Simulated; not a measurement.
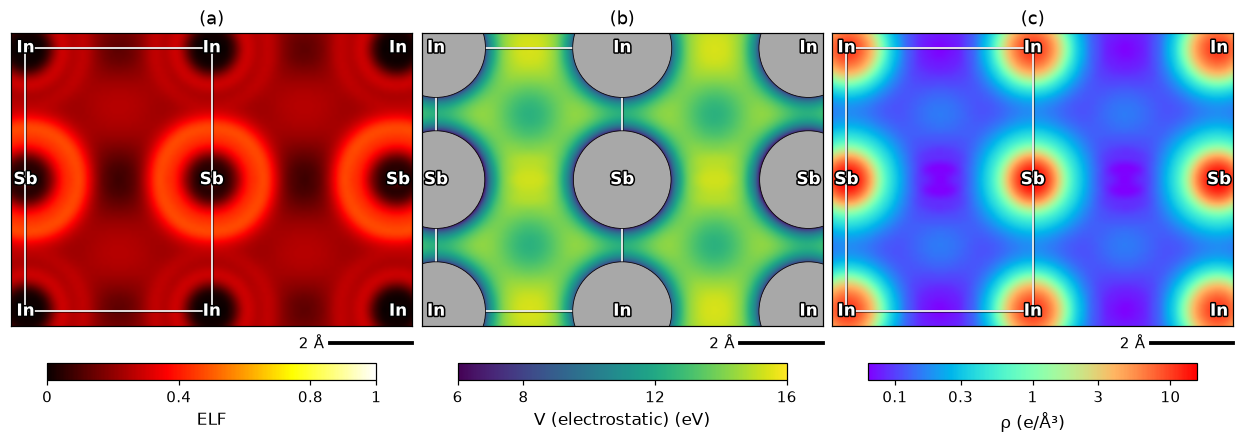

Figure 1: In3Sb. (a) electron localisation function; (b) electrostatic potential energy of an electron; (c) valence pseudo-density on the (101) plane of the conventional cell. Grey discs cover the atomic cores in the potential map.

Space group Pm-3m; a point of a scan over the structure, not its minimum; a structure from a database of computed crystals, not necessarily the ambient phase; computed pressure about 6 GPa in this cell; PAW files of the earlier set (soft_1).

The calculation used an electronic-structure code, DFT LDA, scalar-relativistic, plane waves, PAW.

In a PAW calculation such maps are meaningful between the atoms, not at the nuclei.

```cif
data_structure
_symmetry_space_group_name_H-M 'P 1'
_symmetry_Int_Tables_number 1
_cell_length_a 4.5193
_cell_length_b 4.5193
_cell_length_c 4.5193
_cell_angle_alpha 90.000
_cell_angle_beta 90.000
_cell_angle_gamma 90.000
_cell_volume 92.30
loop_
_atom_site_label
_atom_site_type_symbol
_atom_site_fract_x
_atom_site_fract_y
_atom_site_fract_z
_atom_site_occupancy
In1 In 0.50000 0.50000 0.00000 1
In2 In 0.50000 0.00000 0.50000 1
In3 In 0.00000 0.50000 0.50000 1
Sb1 Sb 0.00000 0.00000 0.00000 1
```

### What do the fields say about this system?

- The section cuts through In and Sb sites.
- In–Sb (3.20 Å): ρ is about 0.18 e/Å³ halfway; the ELF is about 0.35 at the midpoint; no shared electron pair shows on this line.
- Between the atoms the lowest density in this plane is 0.06 e/Å³.
- Outside the cores the potential energy rises away from the atoms and is highest about 2.2 Å from the nearest atoms; its zero is arbitrary.

The LDA single point behind this (4 atoms in its input) took 1.8 s (wall time) on 2 threads of AMD EPYC 9R45 (Zen 5), with a peak memory of 0.48 GiB. The command was `dft run input.yaml --threads 2 --pin off --max-ram 4096MiB --backend cpu --events-out ev --progress --plain --runs-dir out`. The host was shared, and the program was a development build.
